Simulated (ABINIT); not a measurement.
# Quasiparticle gap of AlP (F-43m) in ABINIT

Aim: the G0W0 gap of AlP (F-43m) on PBE, step by step.

Program: ABINIT 10.8.3. Level of theory: PBE and many-body steps on it, plane waves. Results are calculated unless marked as measured.

## 1. The structure

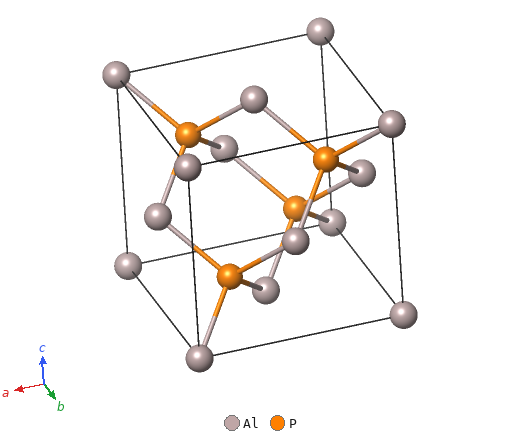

The starting structure, seen from a free direction (aluminium light grey, phosphorus orange). This picture shows the conventional cell, with its axes. Bonds to atoms that aren't drawn are left out. Some periodic images of atoms are drawn too.

The cell and positions are those that the Materials Project relaxed with its own functionals (PBE, PBE+U or r2SCAN), kept fixed.

## 2. Ground state

This step: ABINIT 10.8.3; DFT, PBE, plane waves, norm-conserving pseudopotentials.

The ground-state density comes first.

File run.abi:

```
acell 3*1.0 Angstrom
rprim 
  -0.000000000000 2.736483713000 2.736483713000
  2.736483713000 -0.000000000000 2.736483713000
  2.736483713000 2.736483713000 -0.000000000000
ntypat 2
znucl 13 15
natom 2
typat 1 2
xred 
  0.000000000000 0.000000000000 0.000000000000
  0.750000000000 0.750000000000 0.750000000000
pp_dirpath "pseudos"
pseudos "Al.upf, P.upf"
ecut 18
ngkpt 6 6 6
nshiftk 1
shiftk 0 0 0
kptopt 1
chksymbreak 0
nband 9
occopt 1
tolvrs 1e-10
nstep 60
prtwf 0
optforces 0
optstress 0
indata_prefix "in"
outdata_prefix "out"
tmpdata_prefix "tmp"
```

Command:

```console
> OMP_NUM_THREADS=1 mpirun -n 4 abinit run.abi > log
```

Numbers of over 12 decimals in the logs are rounded to 6 here.

What it wrote:

```text
.Version 10.8.3 of ABINIT. v10.8.2 released Aug 2026.

 Symmetries : space group F-4 3 m (#216); Bravais cF (face-center cubic)
================================================================================
 Values of the parameters that define the memory need of the present run
     intxc =       0    ionmov =       0      iscf =       7    lmnmax =       6
     lnmax =       6     mgfft =      30  mpssoang =       3    mqgrid =    3001
     natom =       2  nloc_mem =       1    nspden =       1   nspinor =       1
    nsppol =       1      nsym =      24    n1xccc =    2501    ntypat =       2
    occopt =       1   xclevel =       2
-    mband =           9        mffmem =           1         mkmem =           4
       mpw =        1018          nfft =       27000          nkpt =          16
================================================================================
  Rough estimation (10% accuracy) of disk space for files :
================================================================================

--------------------------------------------------------------------------------
------------- Echo of variables that govern the present computation ------------
--------------------------------------------------------------------------------
 -outvars: echo values of preprocessed input variables --------
            acell      1.8897261259E+00  1.8897261259E+00  1.8897261259E+00 Bohr

      chksymbreak           0
             ecut      1.80000000E+01 Hartree
-          fftalg         312

              ixc     -101130
              kpt      0.00000000E+00  0.00000000E+00  0.00000000E+00
                       1.66666667E-01  0.00000000E+00  0.00000000E+00
                       3.33333333E-01  0.00000000E+00  0.00000000E+00
                       5.00000000E-01  0.00000000E+00  0.00000000E+00
                       1.66666667E-01  1.66666667E-01  0.00000000E+00
                       3.33333333E-01  1.66666667E-01  0.00000000E+00
                       5.00000000E-01  1.66666667E-01  0.00000000E+00
                      -3.33333333E-01  1.66666667E-01  0.00000000E+00
                      -1.66666667E-01  1.66666667E-01  0.00000000E+00
   [... 5 further rows ...]
                      -3.33333333E-01  3.33333333E-01  1.66666667E-01
                      -3.33333333E-01  5.00000000E-01  1.66666667E-01
         kptrlatt        6    0    0      0    6    0      0    0    6
          kptrlen      4.38791275E+01
P           mkmem           4
            natom           2
            nband           9
            ngfft          30      30      30
             nkpt          16
            nstep          60
             nsym          24
           ntypat           2
              occ      2.000000  2.000000  2.000000  2.000000  0.000000  0.000000
[...]
optforces           0
        optstress           0
            prtwf           0
            rprim     -0.0000000000E+00  2.7364837130E+00  2.7364837130E+00
[...]
spgroup         216

           tolvrs      1.00000000E-10

             xred      0.0000000000E+00  0.0000000000E+00  0.0000000000E+00
[...]
znucl       13.00000   15.00000

================================================================================

 chkinp: Checking input parameters for consistency.

================================================================================
== DATASET  1 ==================================================================
-   mpi_nproc: 4, omp_nthreads: 1 (-1 if OMP is not activated)

--- !DatasetInfo
iteration_state: {dtset: 1, }
dimensions: {natom: 2, nkpt: 16, mband: 9, nsppol: 1, nspinor: 1, nspden: 1, mpw: 1018, }
cutoff_energies: {ecut:  18.0, pawecutdg:  -1.0, }
electrons: {nelect:   8.00000000E+00, charge:   0.00000000E+00, occopt:   1.00000000E+00, tsmear:   1.00000000E-02, }

 Real(R)+Recip(G) space primitive vectors, cartesian coordinates (Bohr,Bohr^-1):
 R(1)=  0.0000000  5.1712048  5.1712048  G(1)= -0.0966893  0.0966893  0.0966893
 R(2)=  5.1712048  0.0000000  5.1712048  G(2)=  0.0966893 -0.0966893  0.0966893
 R(3)=  5.1712048  5.1712048  0.0000000  G(3)=  0.0966893  0.0966893 -0.0966893
 Unit cell volume ucvol=  2.7657008E+02 bohr^3
 Angles (23,13,12)=  6.00000000E+01  6.00000000E+01  6.00000000E+01 degrees

 getcut: wavevector=  0.0000  0.0000  0.0000  ngfft=  30  30  30
         ecut(hartree)=     18.000   => boxcut(ratio)=   2.15028

--- Pseudopotential description ------------------------------------------------
- Al Generated using ONCVPSP code by D. R. Hamann
- 13.00000   3.00000  171031                  znucl, zion, pspdat
12 -101130 2 -1 1876                          pspcod,pspxc,lmax,lloc,mmax
     nproj     2     2     2
  pspatm : epsatm=    4.08140545
         --- l  ekb(1:nproj) -->
[...]
pspatm: atomic psp has been read  and splines computed

- P Generated using ONCVPSP code by D. R. Hamann
- 15.00000   5.00000  171031                  znucl, zion, pspdat
12 -101130 2 -1 1298                          pspcod,pspxc,lmax,lloc,mmax
     nproj     2     2     2
  pspatm : epsatm=    8.05910421
         --- l  ekb(1:nproj) -->
[...]
2   -3.154982   -0.827415
 pspatm: atomic psp has been read  and splines computed

   9.71240773E+01                                ecore*ucvol(ha*bohr**3)
--------------------------------------------------------------------------------

_setup2: Arith. and geom. avg. npw (full set) are    1007.847    1007.817

================================================================================

--- !BeginCycle
iteration_state: {dtset: 1, }
solver: {iscf: 7, nstep: 60, nline: 4, wfoptalg: 0, }
tolerances: {tolvrs: 1.00E-10, }

     iter   Etot(hartree)      deltaE(h)  residm     vres2
 ETOT  1  -9.271595    -9.272E+00 2.919E-02 3.310E+01
 ETOT  2  -9.287812    -1.622E-02 1.366E-03 1.595E+00
 ETOT  3  -9.288314    -5.019E-04 4.951E-04 1.189E-02
 ETOT  4  -9.288316    -1.892E-06 6.503E-05 9.839E-04
 ETOT  5  -9.288316    -1.088E-07 3.692E-05 4.285E-05
 ETOT  6  -9.288316    -3.505E-09 8.084E-05 2.728E-07
 ETOT  7  -9.288316    -2.051E-11 1.120E-05 4.872E-09
 ETOT  8  -9.288316    -3.801E-13 9.513E-05 2.872E-10
 ETOT  9  -9.288316     3.553E-15 1.164E-05 5.557E-12

 At SCF step    9       vres2   =  5.56E-12 < tolvrs=  1.00E-10 =>converged.

--- !ResultsGS
iteration_state: {dtset: 1, }
comment   : Summary of ground state results
lattice_vectors:
- [ -0.0000000,   5.1712048,   5.1712048, ]
- [  5.1712048,  -0.0000000,   5.1712048, ]
- [  5.1712048,   5.1712048,  -0.0000000, ]
lattice_lengths: [   7.31319,    7.31319,    7.31319, ]
lattice_angles: [ 60.000,  60.000,  60.000, ] # degrees, (23, 13, 12)
lattice_volume:   2.7657008E+02
convergence: {deltae:  3.553E-15, res2:  5.557E-12, residm:  1.164E-05, diffor:  0.000E+00, }
etotal    :  -9.28831606E+00
entropy   :   0.00000000E+00
fermie    :   1.38700352E-01
cartesian_stress_tensor: null
pressure_GPa: null
xred      :
- [  0.0000E+00,   0.0000E+00,   0.0000E+00, Al]
- [  7.5000E-01,   7.5000E-01,   7.5000E-01,  P]
cartesian_forces: null
force_length_stats: {min: null, max: null, mean: null, }

 Integrated electronic density in atomic spheres:
 ------------------------------------------------
 Atom  Sphere_radius  Integrated_density
    1        2.00000          0.92277139
    2        2.00000          2.87110995
================================================================================

 ----iterations are completed or convergence reached----

 Mean square residual over all n,k,spin=   13.520E-08; max=  11.636E-06
 reduced coordinates (array xred) for    2 atoms
       0.000000000000      0.000000000000      0.000000000000
       0.750000000000      0.750000000000      0.750000000000
 rms dE/dt=  0.0000E+00; max dE/dt=  0.0000E+00; dE/dt below (all hartree)
    1       0.000000000000      0.000000000000      0.000000000000
    2       0.000000000000      0.000000000000      0.000000000000

 cartesian coordinates (angstrom) at end:
    1      0.000000     0.000000     0.000000
    2      4.104726     4.104726     4.104726
 length scales=  1.889726125908  1.889726125908  1.889726125908 bohr
              =  1.000000000000  1.000000000000  1.000000000000 angstroms
 prteigrs : about to open file out_EIG
 Fermi (or HOMO) energy (hartree) =   0.13870   Average Vxc (hartree)=  -0.33197
 Eigenvalues (hartree) for nkpt=  16  k points:
 kpt#   1, nband=  9, wtk=  0.00463, kpt=  0.0000  0.0000  0.0000 (reduced coord)
  -0.28277    0.13870    0.13870    0.13870    0.25714    0.30584    0.30584    0.30584
   0.46234
 prteigrs : prtvol=0 or 1, do not print more k-points.

--- !EnergyTerms
iteration_state     : {dtset: 1, }
comment             : Components of total free energy in Hartree
kinetic             :  3.38843243021804E+00
hartree             :  9.28254926937726E-01
xc                  : -3.14767749432596E+00
Ewald energy        : -8.69929725170264E+00
psp_core            :  3.51173475061541E-01
local_psp           : -3.51365468136577E+00
non_local_psp       :  1.40445253810723E+00
total_energy        : -9.28831605706985E+00
total_energy_eV     : -2.52747955803675E+02
band_energy         : -1.92329698213352E-01

== END DATASET(S) ==============================================================
================================================================================

 -outvars: echo values of variables after computation  --------
           etotal     -9.2883160571E+00
            nband           9
             nkpt          16
          spgroup         216
 [... the other variables as echoed above ...]

 Calculation completed.
```

Run time: 5.1 s. Hardware: 4 MPI ranks of Intel Xeon Platinum 8259CL at 2.50GHz (Skylake/Cascade Lake), shared host; peak memory 0.26 GiB.

Numbers from this step:

| Quantity | Value |
| --- | --- |
| total energy | -252.7480 eV |
| gap | 1.588 eV |
| k of the valence top | 0, 0, 0 |
| k of the conduction bottom | 0.5, 0.5, 0 |
| least direct gap | 3.223 eV |

The gap is indirect, with the least direct gap 1.64 eV higher.

## 3. Bands along the symmetry lines

The cheap functional maps the bands first; the places of the edges decide which points the dearer methods must see.

File run.abi:

```
acell 3*1.0 Angstrom
rprim 
  -0.000000000000 2.736483713000 2.736483713000
  2.736483713000 -0.000000000000 2.736483713000
  2.736483713000 2.736483713000 -0.000000000000
ntypat 2
znucl 13 15
natom 2
typat 1 2
xred 
  0.000000000000 0.000000000000 0.000000000000
  0.750000000000 0.750000000000 0.750000000000
pp_dirpath "pseudos"
pseudos "Al.upf, P.upf"
ecut 18
iscf -2
irdden 1
kptopt 0
nkpt 50
kpt 
  0.00000000 0.00000000 0.00000000
  -0.06250000 -0.06250000 0.00000000
  -0.12500000 -0.12500000 0.00000000
  -0.18750000 -0.18750000 0.00000000
  -0.25000000 -0.25000000 0.00000000
  -0.31250000 -0.31250000 0.00000000
  -0.37500000 -0.37500000 0.00000000
  -0.43750000 -0.43750000 0.00000000
  -0.50000000 -0.50000000 0.00000000
  -0.48437500 -0.48437500 0.03125000
  -0.46875000 -0.46875000 0.06250000
  -0.45312500 -0.45312500 0.09375000
  -0.43750000 -0.43750000 0.12500000
  -0.42187500 -0.42187500 0.15625000
  -0.40625000 -0.40625000 0.18750000
  -0.39062500 -0.39062500 0.21875000
  -0.37500000 -0.37500000 0.25000000
  -0.37500000 0.00000000 0.37500000
  -0.32812500 0.00000000 0.32812500
  -0.28125000 0.00000000 0.28125000
  -0.23437500 0.00000000 0.23437500
  -0.18750000 0.00000000 0.18750000
  -0.14062500 0.00000000 0.14062500
  -0.09375000 0.00000000 0.09375000
  -0.04687500 0.00000000 0.04687500
  0.00000000 0.00000000 0.00000000
  0.00000000 0.00000000 0.06250000
  0.00000000 0.00000000 0.12500000
  0.00000000 0.00000000 0.18750000
  0.00000000 0.00000000 0.25000000
  0.00000000 0.00000000 0.31250000
  0.00000000 0.00000000 0.37500000
  0.00000000 0.00000000 0.43750000
  0.00000000 0.00000000 0.50000000
  -0.06250000 -0.03125000 0.46875000
  -0.12500000 -0.06250000 0.43750000
  -0.18750000 -0.09375000 0.40625000
  -0.25000000 -0.12500000 0.37500000
  -0.31250000 -0.15625000 0.34375000
  -0.37500000 -0.18750000 0.31250000
  -0.43750000 -0.21875000 0.28125000
  -0.50000000 -0.25000000 0.25000000
  -0.50000000 -0.28125000 0.21875000
  -0.50000000 -0.31250000 0.18750000
  -0.50000000 -0.34375000 0.15625000
  -0.50000000 -0.37500000 0.12500000
  -0.50000000 -0.40625000 0.09375000
  -0.50000000 -0.43750000 0.06250000
  -0.50000000 -0.46875000 0.03125000
  -0.50000000 -0.50000000 0.00000000
istwfk *1
nband 11
nbdbuf 2
tolwfr 1e-08
nstep 40
prtwf 0
prtvol 0
indata_prefix "in"
outdata_prefix "out"
tmpdata_prefix "tmp"
```

What it wrote:

```text
.Version 10.8.3 of ABINIT. v10.8.2 released Aug 2026.

 Symmetries : space group F-4 3 m (#216); Bravais cF (face-center cubic)
[... echo of the input left out ...]
== DATASET  1 ==================================================================
-   mpi_nproc: 4, omp_nthreads: 1 (-1 if OMP is not activated)

--- !DatasetInfo
iteration_state: {dtset: 1, }
dimensions: {natom: 2, nkpt: 50, mband: 11, nsppol: 1, nspinor: 1, nspden: 1, mpw: 1036, }
cutoff_energies: {ecut:  18.0, pawecutdg:  -1.0, }
electrons: {nelect:   8.00000000E+00, charge:   0.00000000E+00, occopt:   1.00000000E+00, tsmear:   1.00000000E-02, }

 Real(R)+Recip(G) space primitive vectors, cartesian coordinates (Bohr,Bohr^-1):
 R(1)=  0.0000000  5.1712048  5.1712048  G(1)= -0.0966893  0.0966893  0.0966893
 R(2)=  5.1712048  0.0000000  5.1712048  G(2)=  0.0966893 -0.0966893  0.0966893
 R(3)=  5.1712048  5.1712048  0.0000000  G(3)=  0.0966893  0.0966893 -0.0966893
 Unit cell volume ucvol=  2.7657008E+02 bohr^3
 Angles (23,13,12)=  6.00000000E+01  6.00000000E+01  6.00000000E+01 degrees

 getcut: wavevector=  0.0000  0.0000  0.0000  ngfft=  30  30  30
         ecut(hartree)=     18.000   => boxcut(ratio)=   2.15028

--- Pseudopotential description ------------------------------------------------
- Al Generated using ONCVPSP code by D. R. Hamann
- 13.00000   3.00000  171031                  znucl, zion, pspdat
12 -101130 2 -1 1876                          pspcod,pspxc,lmax,lloc,mmax
     nproj     2     2     2
  pspatm : epsatm=    4.08140545
         --- l  ekb(1:nproj) -->
             0    5.126667    0.728291
             1    7.287548    0.832437
             2   -2.770497   -0.637722
 pspatm: atomic psp has been read  and splines computed

- P Generated using ONCVPSP code by D. R. Hamann
- 15.00000   5.00000  171031                  znucl, zion, pspdat
12 -101130 2 -1 1298                          pspcod,pspxc,lmax,lloc,mmax
     nproj     2     2     2
  pspatm : epsatm=    8.05910421
         --- l  ekb(1:nproj) -->
[...]
pspatm: atomic psp has been read  and splines computed

--------------------------------------------------------------------------------

================================================================================
 prteigrs : about to open file out_EIG
 Non-SCF case, kpt    1 (  0.00000  0.00000  0.00000), residuals and eigenvalues=
  1.41E-09  2.68E-09  3.92E-09  5.37E-09  3.60E-09  3.21E-09  4.69E-09  2.37E-09
[...]
-2.8277E-01  1.3870E-01  1.3870E-01  1.3870E-01  2.5714E-01  3.0584E-01
  3.0584E-01  3.0584E-01  4.6234E-01  4.6234E-01  5.1521E-01
 Non-SCF case, kpt    2 ( -0.06250 -0.06250  0.00000), residuals and eigenvalues=
  7.49E-10  2.88E-09  2.53E-09  6.08E-09  8.76E-09  4.61E-09  2.78E-09  4.24E-09
[...]
-2.8065E-01  1.2581E-01  1.3376E-01  1.3376E-01  2.7077E-01  2.9941E-01
[...]
1.52E-09  2.18E-09  1.82E-09  9.28E-09  9.66E-09  4.26E-09  8.34E-09  9.05E-09
[...]
-2.7438E-01  9.7695E-02  1.2148E-01  1.2148E-01  2.8341E-01  2.9768E-01
  3.3451E-01  3.3451E-01  4.1151E-01  4.7309E-01  5.5477E-01
[...]
Non-SCF case, kpt   49 ( -0.50000 -0.46875  0.03125), residuals and eigenvalues=
[...]
-1.9761E-01 -5.5097E-02  6.0245E-02  6.0589E-02  1.9989E-01  2.3245E-01
  5.3294E-01  5.4029E-01  5.5775E-01  5.7783E-01  6.0176E-01
 Non-SCF case, kpt   50 ( -0.50000 -0.50000  0.00000), residuals and eigenvalues=
[...]
-1.9768E-01 -5.5507E-02  6.1870E-02  6.1870E-02  1.9704E-01  2.2954E-01
  5.4267E-01  5.4267E-01  5.7828E-01  5.8022E-01  5.8022E-01

--- !ResultsGS
iteration_state: {dtset: 1, }
comment   : Summary of ground state results
lattice_vectors:
- [ -0.0000000,   5.1712048,   5.1712048, ]
- [  5.1712048,  -0.0000000,   5.1712048, ]
- [  5.1712048,   5.1712048,  -0.0000000, ]
lattice_lengths: [   7.31319,    7.31319,    7.31319, ]
lattice_angles: [ 60.000,  60.000,  60.000, ] # degrees, (23, 13, 12)
lattice_volume:   2.7657008E+02
convergence: {deltae:  0.000E+00, res2:  0.000E+00, residm:  9.996E-09, diffor:  0.000E+00, }
etotal    :  -9.28831606E+00
entropy   :   0.00000000E+00
fermie    :   1.38700352E-01
cartesian_stress_tensor: null
pressure_GPa: null
xred      :
- [  0.0000E+00,   0.0000E+00,   0.0000E+00, Al]
- [  7.5000E-01,   7.5000E-01,   7.5000E-01,  P]
cartesian_forces: null
force_length_stats: {min: null, max: null, mean: null, }

 Integrated electronic density in atomic spheres:
 ------------------------------------------------
 Atom  Sphere_radius  Integrated_density
[...]
================================================================================

 ----iterations are completed or convergence reached----

 Mean square residual over all n,k,spin=   52.035E-10; max=  99.960E-10
 reduced coordinates (array xred) for    2 atoms
[...]
cartesian coordinates (angstrom) at end:
    1      0.000000     0.000000     0.000000
    2      4.104726     4.104726     4.104726
 length scales=  1.889726125908  1.889726125908  1.889726125908 bohr
              =  1.000000000000  1.000000000000  1.000000000000 angstroms
 prteigrs : about to open file out_EIG
 Eigenvalues (hartree) for nkpt=  50  k points:
 kpt#   1, nband= 11, wtk=  1.00000, kpt=  0.0000  0.0000  0.0000 (reduced coord)
[...]
kpt#   2, nband= 11, wtk=  1.00000, kpt= -0.0625 -0.0625  0.0000 (reduced coord)
[...]
kpt#   3, nband= 11, wtk=  1.00000, kpt= -0.1250 -0.1250  0.0000 (reduced coord)
[...]
kpt#  49, nband= 11, wtk=  1.00000, kpt= -0.5000 -0.4687  0.0313 (reduced coord)
  -0.19761   -0.05510    0.06024    0.06059    0.19989    0.23245    0.53294    0.54029
   0.55775    0.57783    0.60176
 kpt#  50, nband= 11, wtk=  1.00000, kpt= -0.5000 -0.5000  0.0000 (reduced coord)
  -0.19768   -0.05551    0.06187    0.06187    0.19704    0.22954    0.54267    0.54267
   0.57828    0.58022    0.58022

== END DATASET(S) ==============================================================
================================================================================

 -outvars: echo values of variables after computation  --------
            nband          11
             nkpt          50
          spgroup         216
 [... the other variables as echoed above ...]

 Calculation completed.
```

Wall time 8.5 s (4 MPI ranks); peak memory 0.26 GiB; 33 s of CPU time.

This step gave:

* gap: 1.588 eV
* k of the valence top: 0, 0, 0
* k of the conduction bottom: -0.5, -0.5, 0
* least direct gap: 3.223 eV

The gap is 1.588 eV, as in the run before at this level.

The electronic bands at the labelled points (eV, zero at the top of the highest filled band; v1 is the highest filled band, c1 the lowest empty one):

| point | v4 | v3 | v2 | v1 | c1 | c2 | c3 | c4 |
| --- | --- | --- | --- | --- | --- | --- | --- | --- |
| Γ | -11.47 | 0.00 | 0.00 | 0.00 | 3.22 | 4.55 | 4.55 | 4.55 |
| X | -9.15 | -5.28 | -2.09 | -2.09 | 1.59 | 2.47 | 10.99 | 10.99 |
| U | -9.18 | -5.00 | -3.39 | -1.72 | 2.44 | 5.10 | 8.42 | 8.69 |
| jump to K | -9.18 | -5.00 | -3.39 | -1.72 | 2.44 | 5.10 | 8.42 | 8.69 |
| Γ | -11.47 | 0.00 | 0.00 | 0.00 | 3.22 | 4.55 | 4.55 | 4.55 |
| L | -9.81 | -5.50 | -0.76 | -0.76 | 2.78 | 4.81 | 4.81 | 8.25 |
| W | -9.10 | -4.90 | -3.15 | -2.79 | 4.32 | 5.90 | 6.14 | 6.35 |
| X | -9.15 | -5.28 | -2.09 | -2.09 | 1.59 | 2.47 | 10.99 | 10.99 |

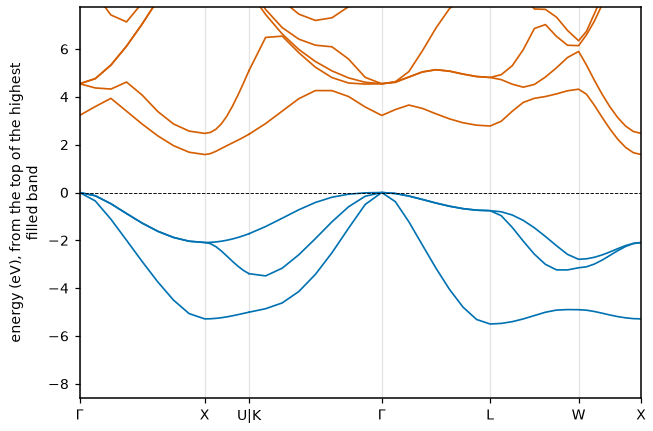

Electronic bands along the path; lines of filled and empty bands in two colours.

[end of part 1 of 2]

[Paths, hosts, dates, memory and timing lines, banners, echoed tables and standing remarks are left out of the program output.]

[Logs are printed without paths, hosts, clocks, repeated set-up lines and the standing remarks that a program may print on its own settings, such as how far it seeks lower states.]

[Runs of the session that timed out or met a known fault of the program may be left out.]

[Hosts, paths, dates, database ids (printed as entryN), source tags and the programs' standing remarks are cut or masked in the printed files.]

[G0W0 gaps are taken among the corrected bands and points alone; a level outside them can change the order at an edge.]

[Where the unnamed code stands beside ABINIT at settings called matched, ABINIT's density can come from a denser mesh and the files from another edition; pairs whose starting gaps differed by over 0.03 eV were left out, so agreement reads better than it is.]
